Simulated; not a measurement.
Geometry relaxation, with input and output: SnH$_{4}$SO

SnH$_{4}$SO, computed with RKS PBE0-D4/def2-TZVP.

The geometry is a transition state displaced along its imaginary mode. The reaction was set up to form O2–H4 and to break Sn1–O2 and S3–H4 (atoms counted from 1 in the order of the input); sticks are drawn by distance alone. Figures and captions count atoms from 1; the log counts them from 0 in places.

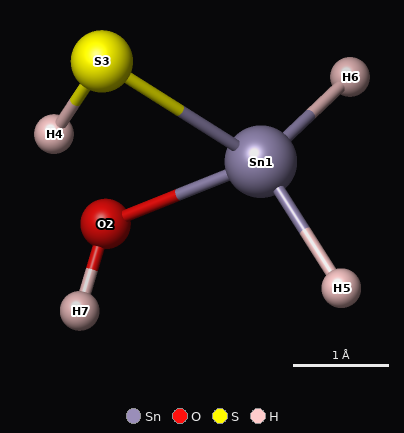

Fig. 1: The input geometry (ball-and-stick view, seen at a tilt; atoms are numbered from 1 in the order of the input). Sticks mark near contacts. Bond lengths as drawn: H–O 0.96 Å, H–S 1.34 Å, H–Sn 1.70 to 1.71 Å, O–Sn 2.01 Å and S–Sn 2.35 Å.

**Input**
```yaml
crystal:
  periodic: [false, false, false]
  atoms:
    - {symbol: Sn, position_ang: [0.155195, 0.263272, 0.771301]}
    - {symbol: O, position_ang: [-0.956052, -0.363367, -0.777959]}
    - {symbol: S, position_ang: [1.800174, -0.834856, -0.497470]}
    - {symbol: H, position_ang: [0.603528, -0.854806, -1.090015]}
    - {symbol: H, position_ang: [0.126660, 1.968101, 0.835241]}
    - {symbol: H, position_ang: [-0.467960, -0.453484, 2.186812]}
    - {symbol: H, position_ang: [-1.261447, 0.275039, -1.427910]}
basis:
  gaussian: {orbitals: def2-TZVP}
hamiltonian: {xc: pbe0, dispersion: d4}
relax: {f_tol: 0.005, max_steps: 200}
```

Run on 4 threads of Arm Neoverse V1, 23 GiB of memory available, shared host.

Run as:
```bash
dft run in.yaml --threads 4 --pin off --events-out ev --progress --plain --max-ram 9574MiB
```

**The program's output**
```
Functional definition: PBE0
  name "PBE0"
  cite "Adamo & Barone, J. Chem. Phys. 110, 6158 (1999) doi:10.1063/1.478522"
  cite "Perdew, Burke & Ernzerhof, Phys. Rev. Lett. 77, 3865 (1996) doi:10.1103/PhysRevLett.77.3865"
  parent pbe
  parameter a = 0.25
  parameter kappa = 0.804
  parameter beta = 0.06672455060314922
  exchange = (1 - a)*pbe_x(kappa = kappa, mu = beta*pi^2/3) + a*exact_x
  correlation = pbe_c(beta = beta)
1059 factors; their error is unknown
mean field evaluation 1: about -18768.7228 eV, gradient 5.8e1 eV
mean field evaluation 2: about -18745.7735 eV, gradient 1.2e2 eV
mean field evaluation 4: about -18774.3999 eV, gradient 6.2e0 eV
mean field evaluation 8: about -18774.5873 eV, gradient 2.8e-1 eV
mean field evaluation 16: about -18774.5874 eV, gradient 3.8e-5 eV
mean field -18774.58737535 eV, -689.9533601716 hartree, gradient 3.8e-5 eV, S^2 0.000000; 0 other end points of the search recorded, 0 dependent functions left out
the calculation of the forces begins
reference -18774.58740691 eV, -689.9533613314 hartree; 25, 25 occupied and 117, 117 virtual orbitals, 1059 factors
relax step   1: F+E_penalty+E_count = -18774.71063996 eV  Δ(F+E_penalty+E_count) = +0.000e0 eV  max|allowed force component| = 1.618e0 eV/Å  Δτ_max = 0.0000 Å  (26 SCF iters, accepted)
these checks for a lower state are left out or cut short: starts, cluster_reference, orbital_swaps, neighbouring_geometries, increment
1059 factors; their error is unknown
mean field -18774.88657815 eV, -689.9643556717 hartree, gradient 1.4e-5 eV, S^2 0.000000; 0 other end points of the search recorded, 0 dependent functions left out
[... from here on the field's lines of each further geometry are left out, up to the last ...]
relax step   2: F+E_penalty+E_count = -18775.00954387 eV  Δ(F+E_penalty+E_count) = -2.989e-1 eV  max|allowed force component| = 9.022e-1 eV/Å  Δτ_max = 0.1918 Å  (29 SCF iters, accepted)
relax step   3: F+E_penalty+E_count = -18775.21271529 eV  Δ(F+E_penalty+E_count) = -2.032e-1 eV  max|allowed force component| = 9.527e-1 eV/Å  Δτ_max = 0.1949 Å  (29 SCF iters, accepted)
relax step   4: F+E_penalty+E_count = -18775.30915723 eV  Δ(F+E_penalty+E_count) = -9.644e-2 eV  max|allowed force component| = 6.150e-1 eV/Å  Δτ_max = 0.1914 Å  (29 SCF iters, accepted)
relax step   5: F+E_penalty+E_count = -18775.37153098 eV  Δ(F+E_penalty+E_count) = -6.237e-2 eV  max|allowed force component| = 3.970e-1 eV/Å  Δτ_max = 0.1946 Å  (29 SCF iters, accepted)
relax step   6: F+E_penalty+E_count = -18775.38004299 eV  Δ(F+E_penalty+E_count) = -8.512e-3 eV  max|allowed force component| = 2.208e-1 eV/Å  Δτ_max = 0.0657 Å  (30 SCF iters, accepted)
relax step   7: F+E_penalty+E_count = -18775.38775332 eV  Δ(F+E_penalty+E_count) = -7.710e-3 eV  max|allowed force component| = 5.186e-1 eV/Å  Δτ_max = 0.1999 Å  (34 SCF iters, accepted)
relax step   8: F+E_penalty+E_count = -18775.41311061 eV  Δ(F+E_penalty+E_count) = -2.536e-2 eV  max|allowed force component| = 2.013e-1 eV/Å  Δτ_max = 0.1990 Å  (28 SCF iters, accepted)
relax step   9: F+E_penalty+E_count = -18775.42860947 eV  Δ(F+E_penalty+E_count) = -1.550e-2 eV  max|allowed force component| = 3.525e-1 eV/Å  Δτ_max = 0.2000 Å  (35 SCF iters, accepted)
relax step  10: F+E_penalty+E_count = -18775.44453788 eV  Δ(F+E_penalty+E_count) = -1.593e-2 eV  max|allowed force component| = 1.864e-1 eV/Å  Δτ_max = 0.2000 Å  (35 SCF iters, accepted)
relax step  11: F+E_penalty+E_count = -18775.44960493 eV  Δ(F+E_penalty+E_count) = -5.067e-3 eV  max|allowed force component| = 6.001e-2 eV/Å  Δτ_max = 0.0563 Å  (29 SCF iters, accepted)
relax step  12: F+E_penalty+E_count = -18775.45025098 eV  Δ(F+E_penalty+E_count) = -6.461e-4 eV  max|allowed force component| = 1.819e-2 eV/Å  Δτ_max = 0.0187 Å  (31 SCF iters, accepted)
the calculation of the forces begins
reference -18775.33193172 eV, -689.9807221138 hartree; 25, 25 occupied and 117, 117 virtual orbitals, 1059 factors
relax step  13: F+E_penalty+E_count = -18775.45028591 eV  Δ(F+E_penalty+E_count) = -3.493e-5 eV  max|allowed force component| = 3.995e-3 eV/Å  Δτ_max = 0.0070 Å  (31 SCF iters, accepted)
```

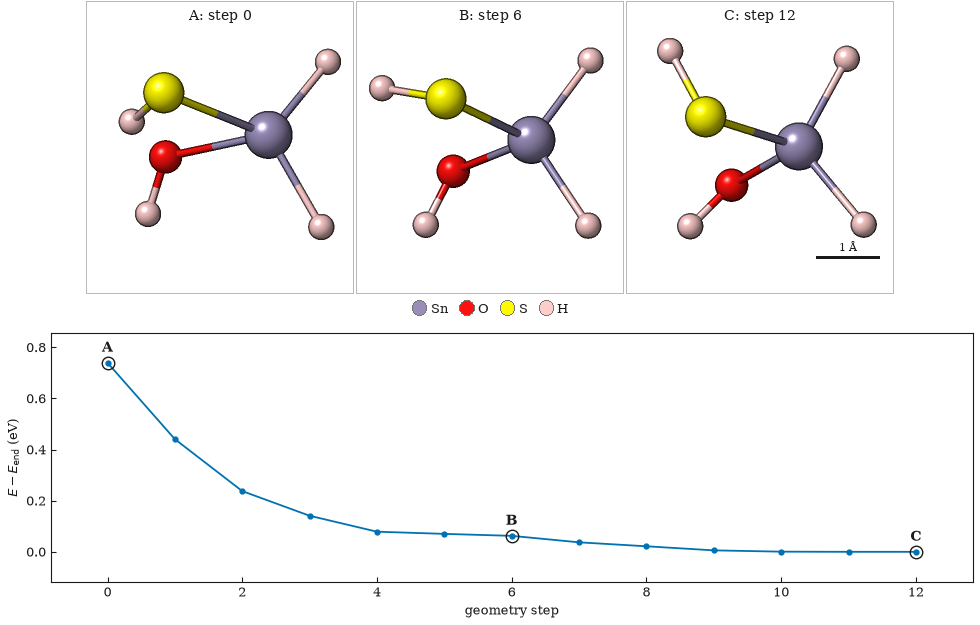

Fig. 2: Frames of the relaxation (ball-and-stick view, seen at a tilt) above the curves, on which the letters mark them (the first geometry is step 0 here and step 1 in the log).

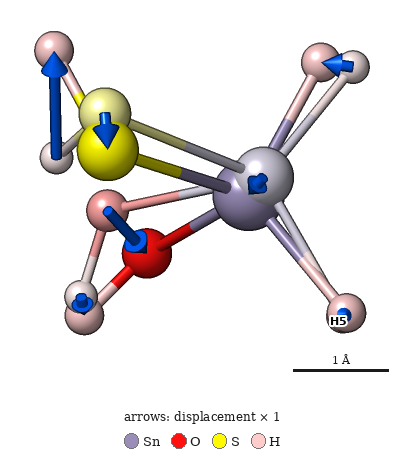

Fig. 3: Start (faint) and end (solid) with the displacements as blue arrows, at true length (ball-and-stick view, seen at a tilt). The two geometries are laid on each other by the best rigid fit. After 12 geometry steps the energy has fallen by 0.740 eV. Largest force component: 1.6 eV/Å at the start, 0.004 eV/Å at the end. The atom that moves furthest after the best rigid fit is H4 (1.30 Å). Largest moves by element: H 1.30 Å, O 0.85 Å, S 0.41 Å, Sn 0.30 Å. Among the contacts that change: Sn1–S3 2.350 → 2.398 Å, Sn1–O2 2.007 → 1.964 Å, S3–H4 1.335 → 1.344 Å, Sn1–H6 1.705 → 1.698 Å. Among the angles that change: O2–Sn1–S3 79.9° → 108.4°, Sn1–S3–H4 67.6° → 93.4°, S3–Sn1–H5 119.9° → 105.9°. (Atoms are counted from 1 in the order of the input.)

```
1059 factors; their error is unknown
mean field -18775.33189829 eV, -689.9807208849 hartree, gradient 5.4e-5 eV, S^2 0.000000; 1 other end points of the search recorded, 0 dependent functions left out
the calculation of the forces begins
reference -18775.33193172 eV, -689.9807221137 hartree; 25, 25 occupied and 117, 117 virtual orbitals, 1059 factors
Total energy: -18775.45031935 eV, -689.9850727788 hartree
Atom 0 at    -0.037888     0.302222     0.574246 Å, force    -0.000045    -0.000680    -0.002870 eV/Å
Atom 1 at    -1.640477     0.123810    -0.546189 Å, force    -0.003238     0.000274     0.002691 eV/Å
Atom 2 at     1.862281    -0.417186    -0.699655 Å, force     0.003995     0.000838     0.002083 eV/Å
Atom 3 at     1.456118    -1.697479    -0.730940 Å, force    -0.001370    -0.000728    -0.000217 eV/Å
Atom 4 at     0.244292     1.940754     0.948298 Å, force    -0.000323     0.000389    -0.000809 eV/Å
Atom 5 at    -0.371491    -0.720960     1.887519 Å, force     0.000182    -0.000395    -0.001355 eV/Å
Atom 6 at    -1.512738     0.468738    -1.433278 Å, force     0.000799     0.000302     0.000477 eV/Å
Dipole moment:     0.067963     0.060423     0.084876 e Å
```

**Trajectory as extended XYZ (Å, eV, eV/Å), 13 frames, from step=1 to step=13**
```
7
Properties=species:S:1:pos:R:3:forces:R:3 step=1 energy=-18774.71064
Sn    0.1552    0.2633    0.7713   -0.3265   0.1495   0.0085
O    -0.9561   -0.3634   -0.7780   -1.0398   0.3130   0.1174
S     1.8002   -0.8349   -0.4975    1.6180   0.0415   0.8252
H     0.6035   -0.8548   -1.0900   -0.3145  -0.6102  -1.1333
H     0.1267    1.9681    0.8352    0.0803   0.0268   0.0063
H    -0.4680   -0.4535    2.1868    0.0697  -0.0268  -0.0388
H    -1.2614    0.2750   -1.4279   -0.0872   0.1062   0.2146
7
Properties=species:S:1:pos:R:3:forces:R:3 step=2 energy=-18775.00954
Sn    0.1155    0.2780    0.7521   -0.2132  -0.0883  -0.4070
O    -1.0076   -0.3438   -0.7891   -0.6297   0.5274   0.1311
S     1.8661   -0.8070   -0.4159   -0.1450  -0.0634  -0.0817
H     0.7154   -0.9855   -1.1747    0.9022  -0.1849   0.0593
H     0.1539    1.9855    0.8264    0.0121  -0.0385   0.0090
H    -0.4694   -0.4683    2.1648    0.0211   0.0065   0.0072
H    -1.3738    0.3410   -1.3636    0.0524  -0.1589   0.2822
7
Properties=species:S:1:pos:R:3:forces:R:3 step=3 energy=-18775.21272
Sn    0.0868    0.2609    0.6936   -0.2526  -0.0619  -0.1599
O    -1.1477   -0.2963   -0.7663    0.0433  -0.0115   0.4449
S     1.9446   -0.8101   -0.3482   -0.7278  -0.0561  -0.3932
H     0.8872   -1.0701   -1.2110    0.9527  -0.0749   0.2911
H     0.1587    1.9636    0.8109    0.0369   0.0083  -0.0531
H    -0.4576   -0.4602    2.1401    0.0307  -0.0292  -0.0543
H    -1.4720    0.4121   -1.3190   -0.0833   0.2254  -0.0756
7
Properties=species:S:1:pos:R:3:forces:R:3 step=4 energy=-18775.30916
Sn    0.0456    0.2709    0.6932   -0.0537  -0.0952  -0.1197
O    -1.2244   -0.2642   -0.7117   -0.2967   0.2322  -0.0649
S     1.9311   -0.7894   -0.3158   -0.3378  -0.1977  -0.5024
H     1.0317   -1.1646   -1.2937    0.6150   0.1635   0.5587
H     0.1642    1.9725    0.7882    0.0142  -0.0099  -0.0020
H    -0.4567   -0.4765    2.1385    0.0155   0.0188  -0.0126
H    -1.4914    0.4511   -1.2986    0.0436  -0.1117   0.1429
7
Properties=species:S:1:pos:R:3:forces:R:3 step=5 energy=-18775.37153
Sn    0.0119    0.2465    0.6513   -0.0127  -0.0254  -0.0318
O    -1.3835   -0.2073   -0.6598   -0.0579   0.2815  -0.1354
S     1.9797   -0.7746   -0.2699   -0.3046  -0.1449  -0.3970
H     1.2142   -1.2312   -1.3049    0.3257   0.1384   0.3932
H     0.1884    1.9445    0.7454   -0.0103  -0.0128  -0.0015
H    -0.4460   -0.4914    2.1149   -0.0055   0.0005  -0.0212
H    -1.5645    0.5133   -1.2770    0.0653  -0.2373   0.1938
7
Properties=species:S:1:pos:R:3:forces:R:3 step=6 energy=-18775.38004
Sn    0.0083    0.2466    0.6446   -0.0534  -0.0462  -0.0372
O    -1.4279   -0.1778   -0.6300    0.0595  -0.0796   0.1358
S     1.9858   -0.7690   -0.2737   -0.1375  -0.0487  -0.1906
H     1.2701   -1.2652   -1.3109    0.1154   0.0843   0.2208
H     0.1784    1.9447    0.7381    0.0279  -0.0111   0.0093
H    -0.4513   -0.4993    2.1028    0.0197   0.0006  -0.0080
H    -1.5633    0.5197   -1.2709   -0.0315   0.1007  -0.1302
7
Properties=species:S:1:pos:R:3:forces:R:3 step=7 energy=-18775.38775
Sn   -0.0079    0.2483    0.6437    0.1419   0.1870   0.0930
O    -1.4816   -0.1195   -0.5982    0.0189   0.3532  -0.5186
S     1.9851   -0.6110   -0.3962   -0.2820  -0.0816  -0.0871
H     1.1795   -1.3660   -1.1733    0.2002  -0.0278   0.0343
H     0.2025    1.9339    0.8159   -0.0239   0.0258   0.0276
H    -0.4256   -0.5469    2.0860   -0.0199  -0.0665  -0.0409
H    -1.4520    0.4612   -1.3781   -0.0351  -0.3901   0.4917
7
Properties=species:S:1:pos:R:3:forces:R:3 step=8 energy=-18775.41311
Sn   -0.0044    0.2865    0.6160    0.0225  -0.0925  -0.0138
O    -1.4951   -0.0973   -0.6073    0.0258   0.1795  -0.0789
S     1.9872   -0.5566   -0.4397   -0.2013  -0.1018  -0.1216
H     1.2694   -1.5126   -1.0731    0.1447   0.1207   0.1296
H     0.2083    1.9638    0.8447   -0.0204  -0.0031   0.0076
H    -0.4217   -0.6026    2.0053    0.0080   0.0198  -0.0188
H    -1.5437    0.5187   -1.3460    0.0207  -0.1226   0.0960
7
Properties=species:S:1:pos:R:3:forces:R:3 step=9 energy=-18775.42861
Sn   -0.0057    0.2854    0.5935   -0.3525   0.2135   0.1610
O    -1.5565    0.0086   -0.5777   -0.0770  -0.0528   0.0167
S     1.9299   -0.4645   -0.5394    0.2783  -0.2294  -0.2890
H     1.3306   -1.6135   -0.9116    0.0857   0.0679   0.0514
H     0.2226    1.9497    0.8887    0.0092  -0.0022   0.0302
H    -0.3830   -0.6643    1.9494   -0.0282  -0.0115  -0.0027
H    -1.5378    0.4984   -1.4028    0.0845   0.0146   0.0325
7
Properties=species:S:1:pos:R:3:forces:R:3 step=10 energy=-18775.44454
Sn   -0.0390    0.3144    0.5679    0.1864  -0.1400   0.0779
O    -1.6247    0.0662   -0.5575   -0.0077   0.0586   0.0452
S     1.8830   -0.4265   -0.6821   -0.1018   0.0681   0.0649
H     1.4307   -1.6893   -0.7560    0.0004  -0.0089  -0.0018
H     0.2509    1.9499    0.9555   -0.0405  -0.0031  -0.0579
H    -0.3830   -0.7018    1.8841    0.0157  -0.0013   0.0187
H    -1.5178    0.4870   -1.4118   -0.0525   0.0265  -0.1469
7
Properties=species:S:1:pos:R:3:forces:R:3 step=11 energy=-18775.44961
Sn   -0.0378    0.2982    0.5822    0.0006   0.0206  -0.0600
O    -1.6336    0.1211   -0.5488   -0.0224  -0.0185   0.0165
S     1.8665   -0.4143   -0.6904   -0.0130  -0.0141   0.0143
H     1.4417   -1.6875   -0.7489    0.0124  -0.0102  -0.0063
H     0.2475    1.9377    0.9429   -0.0035   0.0217   0.0214
H    -0.3745   -0.7168    1.9015   -0.0045  -0.0005  -0.0177
H    -1.5097    0.4615   -1.4385    0.0303   0.0011   0.0317
7
Properties=species:S:1:pos:R:3:forces:R:3 step=12 energy=-18775.45025
Sn   -0.0372    0.3039    0.5735    0.0009  -0.0042   0.0182
O    -1.6406    0.1232   -0.5450   -0.0003   0.0034  -0.0093
S     1.8650   -0.4186   -0.6950    0.0049  -0.0008  -0.0074
H     1.4527   -1.6968   -0.7371   -0.0017   0.0060   0.0037
H     0.2439    1.9423    0.9502    0.0010  -0.0029  -0.0070
H    -0.3719   -0.7188    1.8867   -0.0002  -0.0022   0.0035
H    -1.5119    0.4648   -1.4333   -0.0046   0.0006  -0.0017
7
Properties=species:S:1:pos:R:3:forces:R:3 step=13 energy=-18775.45029
Sn   -0.0379    0.3022    0.5742    0.0000  -0.0007  -0.0029
O    -1.6405    0.1238   -0.5462   -0.0032   0.0003   0.0027
S     1.8623   -0.4172   -0.6997    0.0040   0.0008   0.0021
H     1.4561   -1.6975   -0.7309   -0.0014  -0.0007  -0.0002
H     0.2443    1.9408    0.9483   -0.0003   0.0004  -0.0008
H    -0.3715   -0.7210    1.8875    0.0002  -0.0004  -0.0014
H    -1.5127    0.4687   -1.4333    0.0008   0.0003   0.0005
```

**Summary**

```tsv
quantity	value
outcome	converged
total energy	−18775.4503 eV
mean-field energy	−18775.3319 eV
dispersion energy	−0.1184 eV
SCF solution under orbital rotations	stable
largest force (length of the vector) at the end	0.005 eV/Å
dipole moment	0.60 D
wall time	22 s (CPU time 81 s)
peak memory	0.32 GiB
```
